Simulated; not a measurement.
**BSiN+ (quartet): inputs that go wrong**

2 inputs are run for BSiN+ (quartet) as typed; the log has to tell whether the result can be used and what must change.

Computed with an electronic-structure code, Gaussian basis. Level: the settings change from run to run.

31 further runs of the same task are left out: 6 for a known fault of the program, 11 that didn't finish, 14 set aside as unsound or not needed. Runs told in other sessions of the task aren't counted.

## (1) The system

The geometry is a PBE0/def2-TZVP stationary point (not a proven minimum) of the parent state, kept for this charge and spin.

3 atoms, charge 1, spin multiplicity 4.

Atoms are counted from 1 here; the program's logs count them from 0.

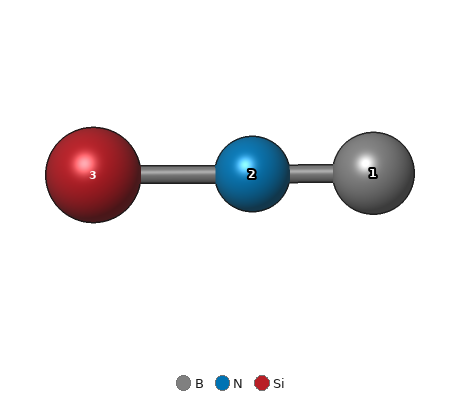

The structure; boron grey, nitrogen blue, silicon red; atoms are numbered from 1 in the order of the file.

Coordinates:

```csv
atom,x (Å),y (Å),z (Å)
B1,0.00000,0.00000,-1.40777
N2,0.00000,0.00000,-0.13327
Si3,0.00000,0.00000,1.54103
```

## (2) Try 1

in.yaml reads:

```yaml
crystal:
  periodic: [false, false, false]
  atoms:
    - {symbol: B, position_ang: [0.000000, 0.000000, -1.407767]}
    - {symbol: N, position_ang: [0.000000, 0.000000, -0.133267]}
    - {symbol: Si, position_ang: [0.000000, 0.000000, 1.541033]}
basis:
  gaussian: {orbitals: def2-SVP}
total_charge: 1
magnetization: {spin_polarized: false, initial_magnetization: 3}
correlation: {method: sc_nevpt2, electrons: outside_noble_gas, active_space: {window: {electrons: 5, orbitals: 5}, states: [{multiplicity: 4, irrep: E1u, weights: [1]}]}}
scf: {lower_state_search: light}
```

On the command line:

```console
dft run in.yaml --threads 1 --pin off --events-out ev --progress --plain --max-ram 2393MiB
```

Log:

```text
Functional definition: HF
  name "HF"
  cite "Fock, Z. Phys. 61, 126 (1930) doi:10.1007/BF01340294"
  parent pbe
  exchange = exact_x
  correlation = 0
762 factors; integrals over basis functions are off by at most 2.4e-7 eV
mean field evaluation 1: about -9989.4518 eV, gradient 5.9e1 eV
mean field evaluation 2: about -9989.5091 eV, gradient 5.9e1 eV
mean field evaluation 4: about -9998.3761 eV, gradient 1.7e1 eV
mean field evaluation 8: about -9999.7150 eV, gradient 1.5e0 eV
mean field evaluation 16: about -9995.3512 eV, gradient 2.9e1 eV
mean field evaluation 32: about -9998.5832 eV, gradient 8.8e-2 eV
mean field evaluation 64: about -9998.8326 eV, gradient 4.6e-1 eV
mean field evaluation 96: about -9994.9307 eV, gradient 3.1e1 eV
mean field evaluation 128: about -9995.5673 eV, gradient 6.8e0 eV
mean field evaluation 160: about -9999.7344 eV, gradient 3.6e-6 eV
mean field -9999.73435319 eV, -367.4834594162 hartree, gradient 3.6e-6 eV, S^2 3.750000; 7 other end points of the search recorded, 0 dependent functions left out
reference -9999.73435319 eV, -367.4834594162 hartree; 14, 11 occupied and 32, 35 virtual orbitals, 762 factors
Error: the irrep E1u is not accepted for these orbitals, which take A1, B1, B2, A2, or 1 to 4
```

Run time: 2.6 s. Hardware: 1 thread of Intel Xeon Platinum 8259CL at 2.50GHz, shared host.

**Diagnosis.** The run stopped with an error. The symmetry label isn't among those of the (sub)group in which the program labels its orbitals. Cure: name an irrep that the log lists.

## (3) Try 2

in.yaml reads:

```yaml
crystal:
  periodic: [false, false, false]
  atoms:
    - {symbol: B, position_ang: [0.000000, 0.000000, -1.407767]}
    - {symbol: N, position_ang: [0.000000, 0.000000, -0.133267]}
    - {symbol: Si, position_ang: [0.000000, 0.000000, 1.541033]}
basis:
  gaussian: {orbitals: 6-31G}
total_charge: 1
magnetization: {spin_polarized: false, initial_magnetization: 3}
correlation: {method: fic_mrcisd_q, electrons: valence, active_space: {window: {electrons: 5, orbitals: 5}, places: [1, 2]}}
scf: {lower_state_search: light}
```

Same command.

Log:

```text
Error: invalid value for `correlation.active_space`: name one of window, places and ras
```

It took 0.03 s on 1 thread of Intel Xeon Platinum 8259CL at 2.50GHz, shared host.

**Diagnosis.** The run was refused. The active space is defined twice. To mend it, keep one definition.

## (4) How the runs ended

```csv
try,level,ended,cause,time
1,"NEVPT2(5,5)/def2-SVP",stopped by an error,the symmetry label isn't among those of the (sub)group in which the program labels its orbitals,2.6 s
2,"MRCISD+Q(5,5)/6-31G",refused,the active space is defined twice,0.03 s
```

1 stopped by an error, 1 refused.
